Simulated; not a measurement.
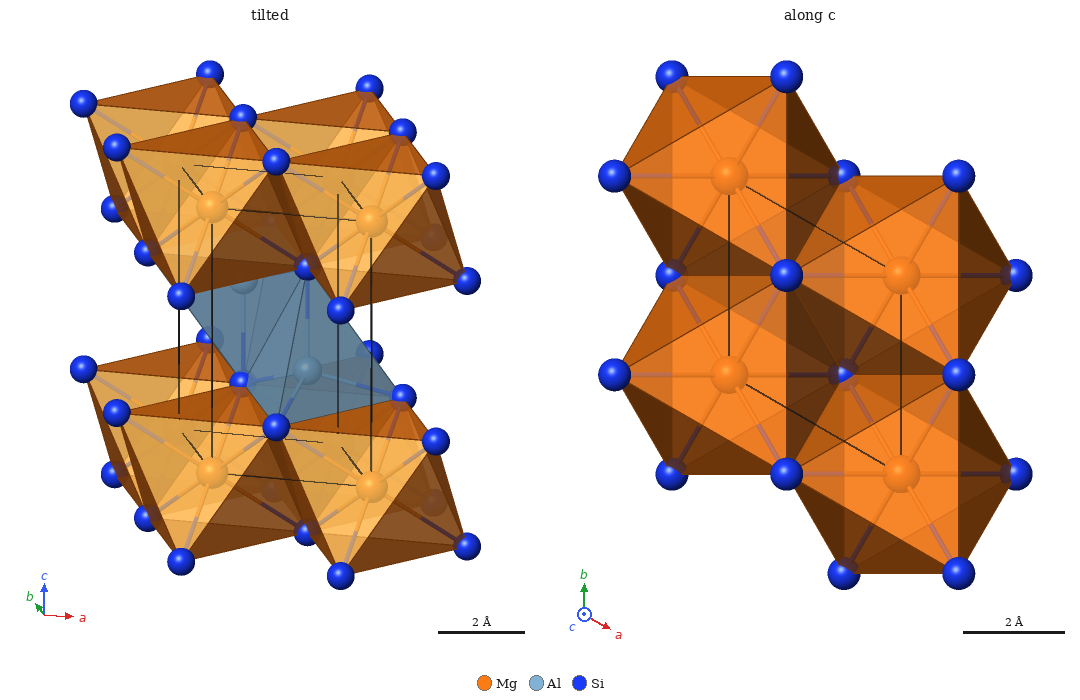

Polyhedral representation of a periodic structure, projected slightly off an axis and along the c axis. The conventional unit cell is outlined; an atom on or near a face, edge or corner is repeated at each equivalent position. Some atoms of the next cells are drawn as well. Cell: a = 3.958 Å, b = 3.958 Å, c = 6.475 Å, α = 90.00°, β = 90.00°, γ = 120.00°.

The formula is MgAl2Si2. The atoms follow space group P-3m1 (No. 164); the Bravais lattice is primitive hexagonal. In terms of structure types, this is CaAl₂Si₂ type. It has 5 atoms to the cell (1 Mg, 2 Al, 2 Si). The polyhedra are AlSi4 tetrahedra and MgSi6 octahedra; they share corners and edges. Mg sits among six Si in an octahedral arrangement at about 2.8 Å. The coordination shell of Al holds four Si in a tetrahedral arrangement at about 2.4 to 2.5 Å. Each Si has four Al and three Mg (about 2.4 to 2.5 Å to Al, 2.8 Å to Mg). The bonds build a three-dimensional framework.

The model was built from a structure listed in the Materials Project. Earlier steps of the study may have refined or changed the cell and positions. The program was used for an electronic-structure calculation on it.

At this level of theory the cell isn't at rest (compressed, at 4 GPa), so its distances can differ from those at equilibrium, the more so the softer the solid.

Run time: the LDA single point behind this (5 atoms in its input) took 2.9 s of wall time on one thread (processor not recorded). The command was `dft run input.yaml --threads 1 --pin off --max-ram 1331MiB --backend cpu --events-out ev --progress --plain --runs-dir out`. The program was a development build.
